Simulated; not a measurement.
## ThBr4 (I4_1/amd): Pt_Th, q = 0

Aim: the structure, spin and electronic states of Pt_Th in ThBr4 (I4_1/amd) with charge 0. The model is a cell of 80 host atoms with 1 Th taken out and 1 Pt put in.

Method: plane-wave PAW DFT, PBEsol; relaxation and single points of a defect supercell.

### 1. The structure

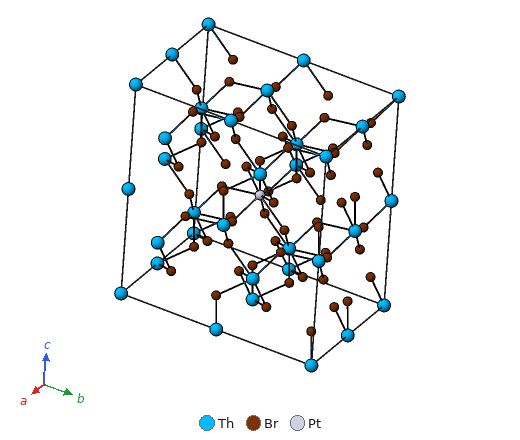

The starting structure, seen slightly off an axis (thorium blue, bromine brown, platinum light grey). Bonds to atoms that aren't drawn are left out. Some periodic images of atoms are drawn too.

The cell holds 80 atoms: 15 Th, 64 Br and 1 Pt. Its edges and angles: a = 14.884 Å, b = 14.884 Å, c = 14.884 Å, α = 106.6°, β = 106.6°, γ = 115.4°. It derives from ThBr4 (space group I4_1/amd). Nearest the centre at fractional (0.500, 0.500, 0.500): Pt72 at 0.00 Å, Br48 at 2.86 Å, Br53 at 2.86 Å, Br9 at 2.86 Å, Br75 at 2.86 Å, Br67 at 3.06 Å, Br14 at 3.06 Å, Br10 at 3.06 Å.

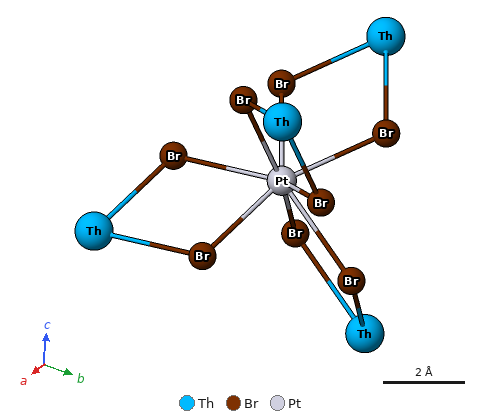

The atoms within 5 Å of the centre.

Coordinates:

```xyz
80
Lattice="-8.8967 8.8967 7.9516 8.8967 -8.8967 7.9516 8.8967 8.8967 -7.9516" Properties=species:S:1:pos:R:3 pbc="T T T"
Th    0.0000    4.4483    1.9879
Th    0.0000    0.0000    0.0000
Br    4.4483   -1.6469    3.3827
Br    1.6469    0.0000    5.3706
Br    2.8015    0.0000    0.5932
Br    0.0000    1.6469    2.5811
Br    4.4483    2.8015   -1.3947
Br    6.0952    0.0000    0.5932
Br    4.4483    1.6469    3.3827
Br    2.8015    4.4483    1.3947
Th    4.4483    8.8967   -1.9879
Th    4.4483    4.4483   -3.9758
Br    8.8967    2.8015   -0.5932
Br    6.0952    4.4483    1.3947
Br    7.2498    4.4483   -3.3827
Br    4.4483    6.0952   -1.3947
Br    8.8967    7.2498   -5.3706
Br   10.5435    4.4483   -3.3827
Br    8.8967    6.0952   -0.5932
Br    7.2498    8.8967   -2.5811
Th    4.4483    0.0000    5.9637
Th    4.4483   -4.4483    3.9758
Br    8.8967   -6.0952    7.3585
Br    6.0952   -4.4483    9.3464
Br    7.2498   -4.4483    4.5690
Br    4.4483   -2.8015    6.5569
Br    8.8967   -1.6469    2.5811
Br   10.5435   -4.4483    4.5690
Br    8.8967   -2.8015    7.3585
Br    7.2498    0.0000    5.3706
Th    8.8967    4.4483    1.9879
Th    8.8967    0.0000    0.0000
Br   13.3450   -1.6469    3.3827
Br   10.5435    0.0000    5.3706
Br   11.6981    0.0000    0.5932
Br    8.8967    1.6469    2.5811
Br   13.3450    2.8015   -1.3947
Br   14.9919    0.0000    0.5932
Br   13.3450    1.6469    3.3827
Br   11.6981    4.4483    1.3947
Th   -4.4483    8.8967    5.9637
Th   -4.4483    4.4483    3.9758
Br    0.0000    2.8015    7.3585
Br   -2.8015    4.4483    9.3464
Br   -1.6469    4.4483    4.5690
Br   -4.4483    6.0952    6.5569
Br    0.0000    7.2498    2.5811
Br    1.6469    4.4483    4.5690
Br    0.0000    6.0952    7.3585
Br   -1.6469    8.8967    5.3706
Th    0.0000   13.3450    1.9879
Th    0.0000    8.8967    0.0000
Br    4.4483    7.2498    3.3827
Br    1.6469    8.8967    5.3706
Br    2.8015    8.8967    0.5932
Br    0.0000   10.5435    2.5811
Br    4.4483   11.6981   -1.3947
Br    6.0952    8.8967    0.5932
Br    4.4483   10.5435    3.3827
Br    2.8015   13.3450    1.3947
Th    0.0000    4.4483    9.9395
Th    0.0000    0.0000    7.9516
Br    4.4483   -1.6469   11.3343
Br    1.6469    0.0000   13.3222
Br    2.8015    0.0000    8.5448
Br    0.0000    1.6469   10.5327
Br    4.4483    2.8015    6.5569
Br    6.0952    0.0000    8.5448
Br    4.4483    1.6469   11.3343
Br    2.8015    4.4483    9.3464
Th    4.4483    8.8967    5.9637
Pt    4.4483    4.4483    3.9758
Br    8.8967    2.8015    7.3585
Br    6.0952    4.4483    9.3464
Br    7.2498    4.4483    4.5690
Br    4.4483    6.0952    6.5569
Br    8.8967    7.2498    2.5811
Br   10.5435    4.4483    4.5690
Br    8.8967    6.0952    7.3585
Br    7.2498    8.8967    5.3706
```

Known beforehand: the electronic dielectric constant, (4.85, 4.85, 4.38), and the static one, (12.45, 12.45, 7.43), computed on the host (DFPT, PBEsol).

The cell's shortest repeat is 14.9 Å.

The run is spin-polarised, with the moment locked to 2 μB.

### 2. Geometry, PBEsol

Random displacements of about 0.05 Å break the site symmetry at the start, so that the relaxation can reach a distorted minimum if there is one. Forces are taken at the zone centre alone. The moment is locked at 2 μB to get this spin state; other moments, where tried, are runs of their own.

A first try with fixed occupations did not converge (60 cycles in all, 3.4 min). This run has a Fermi–Dirac width of 0.01 eV.

File q0_M2.relax_smeared/input.yaml:

```yaml
crystal:
  lattice:
    - [-4.44833066, 4.44833066, 3.97581509]
    - [4.44833066, -4.44833066, 3.97581509]
    - [4.44833066, 4.44833066, -3.97581509]
  atoms:
    - { symbol: Th, position: [0.75, 0.25, 0.5] }
    - { symbol: Th, position: [0.0, 0.0, 0.0] }
    - { symbol: Br, position: [0.240292, 0.925404, 0.314888] }
    - { symbol: Br, position: [0.675404, 0.860516, 0.185112] }
    - { symbol: Br, position: [0.074596, 0.389484, 0.314888] }
    - { symbol: Br, position: [0.509708, 0.324596, 0.185112] }
    - { symbol: Br, position: [0.139484, 0.324596, 0.814888] }
    - { symbol: Br, position: [0.074596, 0.759708, 0.685112] }
    - { symbol: Br, position: [0.610516, 0.925404, 0.685112] }
    - { symbol: Br, position: [0.675404, 0.490292, 0.814888] }
  supercell: [2, 2, 2]
  defects: [{ substitution: { at: 71, symbol: Pt } }]
basis:
  ecutwfc: 420
  xc_grid: 2
hamiltonian:
  xc: pbesol
  pseudopotentials: { kind: paw, paw: { folder: soft_1 }, xc_functional: pbe }
kpoints:
  mp_grid: { grid: [1, 1, 1] }
magnetization:
  spin_polarized: true
  initial_magnetization: 2
  spin_locking: { lock_magnetization: hard }
scf:
  occupations: { method: fermi_dirac, width: 0.01 }
  max_iter: 60
output:
  forces: true
  charged_corrections:
    epsilon: [4.85, 4.85, 4.38]
    static_epsilon: [12.45, 12.45, 7.43]
    defect_position: [0.5, 0.5, 0.5]
relax:
  f_tol: 0.02
  max_steps: 60
  random_displacement: { amplitude: 0.05, seed: 236 }
checkpoint:
  write: "../q0_M2.relax_smeared.run"
  compress: false
  write_wavefunctions: true
  write_every: 100000
```

The run is started by

```sh
> dft run input.yaml --threads 4 --pin off --max-ram 17899MiB --backend cpu --events-out ev --progress --plain --runs-dir out
```

Numbers of over 12 decimals in the logs are rounded to 6 here.

The program printed:

```text
[... repeated set-up lines and file paths are left out, and long positions are rounded to six places ...]
Warning: where an SCF of this run starts from atoms to list the orders of its open shells, Th (sites 0, 1, 10, 11, 20, 21, 30, 31, 40, 41, 50, 51, 60, 61, 70, from 0) starts with 0.34 μB on its 5f shell, in the place of the 0.03 μB that the deck gives it: an [...]
Engine: dft, aarch64-unknown-linux-gnu
Pseudopotentials: kind: paw
Pseudopotential: Th, paw, valence charge 12, recommended cutoff 420 eV (normal), soft_1/Th.paw
Pseudopotential: Br, paw, valence charge 7, recommended cutoff 420 eV (normal), soft_1/Br.paw
Pseudopotential: Pt, paw, valence charge 18, recommended cutoff 420 eV (normal), soft_1/Pt.paw
Functional definition: PBEsol
  exchange = pbesol_x
  correlation = pbesol_c
Crystal: 80 atoms, lattice volume = 2517.505 Å³
Basis set: ecut = 420 eV, 49135 PW (Γ), exchange–correlation on 200×200×200 points (8 copies of the dense FFT grid, shifted against one another)
Bands: 404, of which v1, the nominal top of the filled ones, is band 323 counted from 1 (322 counted from 0)
Symmetry: 1 space group operations
k-points: 1
Non-local potential: Th, projectors of the file, l = 0: 3, l = 1: 2, l = 2: 2, l = 3: 3
Non-local potential: Br, projectors of the file, l = 0: 2, l = 1: 2, l = 2: 2
Non-local potential: Pt, projectors of the file, l = 0: 3, l = 1: 2, l = 2: 2, l = 3: 1
PAW form: soft (Blöchl's): semilocal exchange-correlation on the pseudo side does not see the compensation charge
PAW frozen core: Th, regenerated for the run's functional, and the local potential with it (the file was generated under x = pbe(κ = 0.804, μ = 0.219515), c = pbe(β = 0.066725))
PAW frozen core: Br, regenerated for the run's functional, and the local potential with it (the file was generated under x = pbe(κ = 0.804, μ = 0.219515), c = pbe(β = 0.066725))
PAW frozen core: Pt, regenerated for the run's functional, and the local potential with it (the file was generated under x = pbe(κ = 0.804, μ = 0.219515), c = pbe(β = 0.066725))
PAW one-centre angular grid: Th, 590 points (default); XC on 64 Gauss nodes
PAW one-centre angular grid: Br, 110 points (default); XC on 64 Gauss nodes
PAW one-centre angular grid: Pt, 590 points (default); XC on 64 Gauss nodes
Initial density: superposition of atomic densities (chi_scale 0.1, normalization cell, long waves kept (reshape's long-wave potential 0.47 eV rms))
Starting moments: Σ|m| = 2 μB on 80 of 80 sites
Initial wavefunctions: pseudopotential atomic-orbital guess
Functional: x = pbesol(κ = 0.804, μ = 0.123457), c = pbesol(β = 0.046)
SCF iter   1: F=—  HF=-383440.694913 eV  |F-HF|=—  |Δ(HF+E_count)|=         —  Δρ=4.31e-2 (↑4.18e-2 ↓4.31e-2)  dr2=9.56e2  dr2_m=4.24e-1  M=2.000 μB ∫|m|=4.595 μB  β_m=0.30  ethr=3.10e-3  ⟨swp⟩=5.0  Hψ=2708  notcnv=0
preconditioner: auto → Resta (q_TF=auto, 2.175 Å⁻¹)  ε∞=5.1  [insulator: Δε(μ)=0.047 eV  Ē_g=7.245 eV  σ=0.010 eV  W_gap=0.82  n_scr=424 (ndim 8)  ℏωp=14.6 eV  f_vac=0.006  D(μ)=43.13/eV (n_scr^D=224)  ε∞_Penn≈5.1]
spin=Collinear: Resta preconditioning applied to the charge; magnetization (m = ρ↑ − ρ↓) channel mixes plain (no charge-response kernel on spin).
SCF iter   2: F=—  HF=-383555.725416 eV  |F-HF|=—  |Δ(HF+E_count)|=    1.15e2  Δρ=1.68e-2 (↑1.68e-2 ↓1.55e-2)  dr2=5.59e1  dr2_m=5.84e-1  M=2.000 μB ∫|m|=2.123 μB  β_m=0.28  ethr=3.10e-3  ⟨swp⟩=28.0  Hψ=13070  notcnv=0  defer=77
SCF iter   3: F=—  HF=-383560.496943 eV  |F-HF|=—  |Δ(HF+E_count)|=    4.77e0  Δρ=1.03e-2 (↑1.03e-2 ↓8.82e-3)  dr2=1.50e1  dr2_m=4.36e-1  M=2.000 μB ∫|m|=2.155 μB  β_m=0.54  ethr=3.10e-3  ⟨swp⟩=5.5  Hψ=1595  notcnv=0  defer=117
SCF iter   4: F=—  HF=-383569.855796 eV  |F-HF|=—  |Δ(HF+E_count)|=    9.36e0  Δρ=2.49e-3 (↑2.41e-3 ↓2.49e-3)  dr2=5.95e-1  dr2_m=3.56e-2  M=2.000 μB ∫|m|=2.156 μB  β_m=0.62  ethr=2.32e-3  ⟨swp⟩=6.5  Hψ=1628  notcnv=0  defer=149
SCF iter   5: F=—  HF=-383570.700098 eV  |F-HF|=—  |Δ(HF+E_count)|=   8.44e-1  Δρ=9.43e-4 (↑9.04e-4 ↓9.43e-4)  dr2=9.10e-2  dr2_m=5.55e-3  M=2.000 μB ∫|m|=2.127 μB  β_m=0.75  ethr=9.21e-5  ⟨swp⟩=6.0  Hψ=1488  notcnv=0  defer=156
SCF iter   6: F=—  HF=-383570.781452 eV  |F-HF|=—  |Δ(HF+E_count)|=         —  Δρ=4.94e-4 (↑3.30e-4 ↓4.94e-4)  dr2=1.36e-2  dr2_m=2.75e-3  M=2.000 μB ∫|m|=2.134 μB  β_m=0.75  ethr=1.41e-5  ⟨swp⟩=6.0  Hψ=1386  notcnv=0  defer=156
SCF iter   7: F=—  HF=-383570.789355 eV  |F-HF|=—  |Δ(HF+E_count)|=   7.90e-3  Δρ=1.57e-4 (↑1.42e-4 ↓1.57e-4)  dr2=1.96e-3  dr2_m=3.34e-4  M=2.000 μB ∫|m|=2.134 μB  β_m=0.87  ethr=2.10e-6  ⟨swp⟩=6.0  Hψ=1504  notcnv=0  defer=150
SCF iter   8: F=—  HF=-383570.792039 eV  |F-HF|=—  |Δ(HF+E_count)|=   2.68e-3  Δρ=5.24e-5 (↑5.24e-5 ↓4.13e-5)  dr2=3.06e-4  dr2_m=2.20e-5  M=2.000 μB ∫|m|=2.135 μB  β_m=0.94  ethr=3.03e-7  ⟨swp⟩=3.5  Hψ=1476  notcnv=0  defer=148
SCF iter   9: F=—  HF=-383570.792286 eV  |F-HF|=—  |Δ(HF+E_count)|=   2.47e-4  Δρ=2.30e-5 (↑2.30e-5 ↓2.12e-5)  dr2=6.24e-5  dr2_m=6.15e-6  M=2.000 μB ∫|m|=2.135 μB  β_m=0.97  ethr=4.74e-8  ⟨swp⟩=3.0  Hψ=1455  notcnv=0  defer=148
SCF iter  10: F=—  HF=-383570.792310 eV  |F-HF|=—  |Δ(HF+E_count)|=   2.48e-5  Δρ=1.58e-5 (↑1.08e-5 ↓1.58e-5)  dr2=3.26e-5  dr2_m=1.63e-6  M=2.000 μB ∫|m|=2.135 μB  β_m=0.91  ethr=9.66e-9  ⟨swp⟩=2.5  Hψ=1486  notcnv=0  defer=148
SCF iter  11: F=—  HF=-383570.792315 eV  |F-HF|=—  |Δ(HF+E_count)|=   4.07e-6  Δρ=8.79e-6 (↑5.23e-6 ↓8.79e-6)  dr2=3.99e-6  dr2_m=8.05e-7  M=2.000 μB ∫|m|=2.135 μB  β_m=0.96  ethr=5.04e-9  ⟨swp⟩=2.5  Hψ=1455  notcnv=0  defer=148
SCF iter  12: F=—  HF=-383570.792315 eV  |F-HF|=—  |Δ(HF+E_count)|=   9.00e-7  Δρ=3.84e-6 (↑3.66e-6 ↓3.84e-6)  dr2=4.57e-7  dr2_m=2.70e-7  M=2.000 μB ∫|m|=2.135 μB  β_m=0.98  ethr=6.18e-10  ⟨swp⟩=3.0  Hψ=1573  notcnv=0  defer=148
SCF iter  13: F=—  HF=-383570.792316 eV  |F-HF|=—  |Δ(HF+E_count)|=   4.75e-7  Δρ=1.08e-5 (↑1.47e-6 ↓1.08e-5)  dr2=6.56e-6  dr2_m=6.86e-7  M=2.000 μB ∫|m|=2.135 μB  β_m=0.99  ethr=7.08e-11  ⟨swp⟩=1.0  Hψ=2570  notcnv=0
SCF iter  14: F=—  HF=-383570.792316 eV  |F-HF|=—  |Δ(HF+E_count)|=   2.14e-8  Δρ=7.04e-6 (↑8.16e-7 ↓7.04e-6)  dr2=2.80e-6  dr2_m=2.80e-7  M=2.000 μB ∫|m|=2.135 μB  β_m=0.96  ethr=7.08e-11  ⟨swp⟩=3.0  Hψ=1528  notcnv=0
SCF iter  15: F=—  HF=-383570.792316 eV  |F-HF|=—  |Δ(HF+E_count)|=   4.12e-8  Δρ=3.97e-6 (↑3.41e-7 ↓3.97e-6)  dr2=8.70e-7  dr2_m=9.00e-8  M=2.000 μB ∫|m|=2.135 μB  β_m=0.98  ethr=7.08e-11  ⟨swp⟩=2.0  Hψ=1462  notcnv=0
[...]
relax step   4: F+E_penalty+E_count = -383572.93555635 eV  Δ(F+E_penalty+E_count) = -1.724e-1 eV  max|allowed force component| = 5.898e-1 eV/Å  Δτ_max = 0.1880 Å  (7 SCF iters, dr2 threshold 5.08e-5 eV, accepted)
relax step   5: F+E_penalty+E_count = -383573.05148375 eV  Δ(F+E_penalty+E_count) = -1.159e-1 eV  max|allowed force component| = 8.168e-1 eV/Å  Δτ_max = 0.2000 Å  (7 SCF iters, dr2 threshold 7.45e-5 eV, accepted)
relax step   6: F+E_penalty+E_count = -383573.09834660 eV  Δ(F+E_penalty+E_count) = -4.686e-2 eV  max|allowed force component| = 2.784e-1 eV/Å  Δτ_max = 0.1239 Å  (5 SCF iters, dr2 threshold 1.00e-4 eV, accepted)
relax step   7: F+E_penalty+E_count = -383573.11149998 eV  Δ(F+E_penalty+E_count) = -1.315e-2 eV  max|allowed force component| = 6.213e-1 eV/Å  Δτ_max = 0.2000 Å  (6 SCF iters, dr2 threshold 9.00e-6 eV, accepted)
relax step   8: F+E_penalty+E_count = -383573.15688629 eV  Δ(F+E_penalty+E_count) = -4.539e-2 eV  max|allowed force component| = 6.847e-2 eV/Å  Δτ_max = 0.0851 Å  (6 SCF iters, dr2 threshold 4.48e-5 eV, accepted)
relax step   9: F+E_penalty+E_count = -383573.09893019 eV  Δ(F+E_penalty+E_count) = +5.796e-2 eV  max|allowed force component| = 4.280e-1 eV/Å  Δτ_max = 0.1597 Å  (9 SCF iters, rejected (line search))
relax step  10: F+E_penalty+E_count = -383573.15062116 eV  Δ(F+E_penalty+E_count) = +6.265e-3 eV  max|allowed force component| = 1.183e-1 eV/Å  Δτ_max = 0.0799 Å  (9 SCF iters, rejected (line search))
relax step  11: F+E_penalty+E_count = -383573.16568722 eV  Δ(F+E_penalty+E_count) = -8.801e-3 eV  max|allowed force component| = 3.400e-2 eV/Å  Δτ_max = 0.0399 Å  (8 SCF iters, accepted)
SCF iter   1: F=—  HF=-383573.167323 eV  |F-HF|=—  |Δ(HF+E_count)|=         —  Δρ=2.06e-4 (↑1.70e-4 ↓2.06e-4)  dr2=2.66e-3  dr2_m=1.60e-4  M=2.000 μB ∫|m|=2.110 μB  β_m=0.65  ethr=4.16e-6  ⟨swp⟩=6.0  Hψ=2173  notcnv=0  defer=145
SCF iter   2: F=—  HF=-383573.167284 eV  |F-HF|=—  |Δ(HF+E_count)|=   3.98e-5  Δρ=8.40e-5 (↑6.56e-5 ↓8.40e-5)  dr2=3.18e-4  dr2_m=3.51e-5  M=2.000 μB ∫|m|=2.110 μB  β_m=0.62  ethr=4.12e-7  ⟨swp⟩=2.0  Hψ=1579  notcnv=0  defer=147
SCF iter   3: F=—  HF=-383573.167300 eV  |F-HF|=—  |Δ(HF+E_count)|=   1.64e-5  Δρ=2.28e-5 (↑1.81e-5 ↓2.28e-5)  dr2=3.36e-5  dr2_m=2.83e-6  M=2.000 μB ∫|m|=2.110 μB  β_m=0.81  ethr=4.92e-8  ⟨swp⟩=2.0  Hψ=1453  notcnv=0  defer=147
SCF iter   4: F=—  HF=-383573.167318 eV  |F-HF|=—  |Δ(HF+E_count)|=   1.79e-5  Δρ=4.12e-6 (↑3.83e-6 ↓4.12e-6)  dr2=2.27e-6  dr2_m=5.93e-8  M=2.000 μB ∫|m|=2.110 μB  β_m=0.90  ethr=5.20e-9  ⟨swp⟩=2.5  Hψ=1453  notcnv=0  defer=147
SCF iter   5: F=—  HF=-383573.167319 eV  |F-HF|=—  |Δ(HF+E_count)|=   7.15e-7  Δρ=1.64e-6 (↑1.29e-6 ↓1.64e-6)  dr2=4.06e-7  dr2_m=7.65e-9  M=2.000 μB ∫|m|=2.110 μB  β_m=0.91  ethr=3.52e-10  ⟨swp⟩=2.0  Hψ=1435  notcnv=0  defer=147
SCF iter   6: F=—  HF=-383573.167319 eV  |F-HF|=—  |Δ(HF+E_count)|=   3.27e-7  Δρ=9.17e-7 (↑5.03e-7 ↓9.17e-7)  dr2=9.72e-8  dr2_m=4.27e-9  M=2.000 μB ∫|m|=2.110 μB  β_m=0.95  ethr=6.29e-11  ⟨swp⟩=2.0  Hψ=1418  notcnv=0  defer=147
SCF iter   7: F=-383573.167319 eV  HF=-383573.167319 eV  |F-HF|=1.80e-9  |Δ(HF+E_count)|=   5.84e-8  Δρ=3.11e-7 (↑2.48e-7 ↓3.11e-7)  dr2=1.46e-8  dr2_m=4.84e-10  M=2.000 μB ∫|m|=2.110 μB  ethr=1.50e-11  ⟨swp⟩=2.0  Hψ=2594  notcnv=0
SCF 12 converged in 7 iterations: F = -383573.167319 eV  dr2 = 1.46e-8
relax step  12: F+E_penalty+E_count = -383573.16731901 eV  Δ(F+E_penalty+E_count) = -1.632e-3 eV  max|allowed force component| = 1.008e-2 eV/Å  Δτ_max = 0.0215 Å  (7 SCF iters, accepted)
NSCF: frozen V_eff on 1 k-points
the band table was solved once a step of the walk had ended and its energy, with any forces and stress, was formed, with the checks that follow a solve (3478 applications of the Hamiltonian). They found nothing against the state; [...]
SCF converged after 7 iterations
Stability checked in part: among states of this total moment the steps that led to this state did not find it unstable. No probe was made; neither looks for a lower state of another moment (fixed_total_moment; see scf.lower_state_search)
Magnetization: 2.0000 μB (324.0000 up, 322.0000 down)
Absolute magnetization: 2.0943 μB (∫|ρ↑−ρ↓|, with the PAW one-centre terms)
Spin contamination: 0.0022 ħ² per cell (⟨S²⟩ above its minimum at these occupations)
Per-site moments (μB) at R_I (Å): [(-0.000114198, 1.110428), (1.4466518695700994e-5, 1.172078), (0.00548068, 1.214666), [... 77 left out ...]
Free energy (F): -383573.167319 eV
Harris-Foulkes:  -383573.167319 eV  (|F-HF|=1.80e-9)
Internal energy: -383573.167306 eV  (E = F + TS)
E sigma→0 (E₀):  -383573.167312 eV
Entropy (-TS):   -0.000013 eV (-0.000 meV/atom)
Fermi energy:    4.825659 (↑ 5.416678, ↓ 4.646502) eV
--- Per-component energies (eV) ---
  E_band       = -2751.727871
  E_kinetic    = 12348.323033
  E_local      = -25975.558214  (includes V_loc(G=0)·N_el)
  E_nonlocal   = 5808.499946
  E_hartree    = 8192.461027
  E_xc         = -21595.057546
  E_vxc        = -9914.927294  (∫ρ·V_xc dr)
  E_paw        = -329662.119714  (= ΣΔE_a)
  E_vpaw       = -1402.984000  (= ΣTr[D̂ρ^β])
  E_aug_tail   = 0.001062  (compensation charges beyond the density's cutoff)
  E_ewald      = -32697.965870
  E_core_change = 8.248970  (= ΣΔE_core)
  E_smearing   = -0.000013  (= −TS)
  E_closure    = 0.000000  (closes the sum)
  Σ components = -383573.167319   (vs F -383573.167319, Δ=0.00e0)
--- Forces (eV/Å), atoms counted from 1 ---
  atom   1  Th    -0.00777868     0.00008600     0.00092970
  atom   2  Th    -0.00399721    -0.00345804    -0.00157972
  [... 6 atoms left out ...]
  atom   9  Br     0.00009724    -0.00046277     0.00464888
  atom  10  Br     0.00457746    -0.00058086     0.00300157
  [... 3 atoms left out ...]
  atom  14  Br    -0.00761919     0.00007710     0.00121695
  [... 6 atoms left out ...]
  atom  21  Th     0.00412165     0.01007725    -0.00183306
  [... 26 atoms left out ...]
  atom  48  Br     0.00904910    -0.00038768     0.00263605
  [... 4 atoms left out ...]
  atom  53  Br    -0.00014444     0.00288921     0.00467111
  [... 13 atoms left out ...]
  atom  67  Br     0.00244182    -0.00207974    -0.00377462
  [... 4 atoms left out ...]
  atom  72  Pt    -0.00486097    -0.00366875     0.00120762
  [... 2 atoms left out ...]
  atom  75  Br    -0.00445322    -0.00066655     0.00205402
  atom  76  Br     0.00061354     0.00253882    -0.00399020
  [... 4 atoms left out ...]
  max |Σ_I F_I| component: 4.53e-5 eV/Å
--- Band table (eV) ---
  k-point 0 ↑: bands = ["-93.7354", "-48.0378", "-47.8617", "-47.6909", [... 396 left out ...] "7.9329", "7.9341", "7.9377", "7.9464"]
  k-point 0 ↓: bands = ["-93.4225", "-47.6904", "-47.5960", "-47.1684", [... 396 left out ...] "7.9346", "7.9349", "7.9383", "7.9474"]
--- Relaxed structure (12 steps of the walk, 10 accepted, 0 SCFs on fresh bases) ---
  F+E_penalty+E_count = -383573.16731901 eV   max|allowed force component| = 1.008e-2 eV/Å
  atoms:
    - { symbol: Th, position: [0.369125, 0.121288, 0.252642] }
    - { symbol: Th, position: [0.000829, 0.000727, 0.001004] }
    [... 6 atoms left out ...]
    - { symbol: Br, position: [0.346057, 0.475749, 0.371041] }
    - { symbol: Br, position: [0.316871, 0.213403, 0.396284] }
    [... 3 atoms left out ...]
    - { symbol: Br, position: [0.317377, 0.421555, 0.605307] }
    [... 6 atoms left out ...]
    - { symbol: Th, position: [0.378232, 0.628655, 0.250067] }
    [... 26 atoms left out ...]
    - { symbol: Br, position: [0.536849, 0.397132, 0.361067] }
    [... 4 atoms left out ...]
    - { symbol: Br, position: [0.605857, 0.475665, 0.630850] }
    [... 13 atoms left out ...]
    - { symbol: Br, position: [0.579888, 0.674339, 0.405619] }
    [... 4 atoms left out ...]
    - { symbol: Pt, position: [0.536454, 0.536277, 0.500741] }
    [... 2 atoms left out ...]
    - { symbol: Br, position: [0.537005, 0.676365, 0.640217] }
    - { symbol: Br, position: [0.768571, 0.674166, 0.594571] }
    [... 4 atoms left out ...]
```

Elapsed: 13 min, on 4 threads of Arm Neoverse V2, shared host; peak memory 5.5 GiB; 52 min of CPU time.

(Continued in part 2 of 2.)

[Logs are printed without paths, hosts, clocks, repeated set-up lines and the standing remarks that a program may print on its own settings, such as how far it seeks lower states.]

[Hosts, paths, dates, database ids (printed as entryN), source tags and the programs' standing remarks are cut or masked in the printed files.]

[A defect's name tells the site on which it was built; relaxed atoms can leave that site.]

[For some hosts the program warned that the k-mesh of the response run may be too coarse for force constants and the static dielectric constant; such warnings are not shown here.]
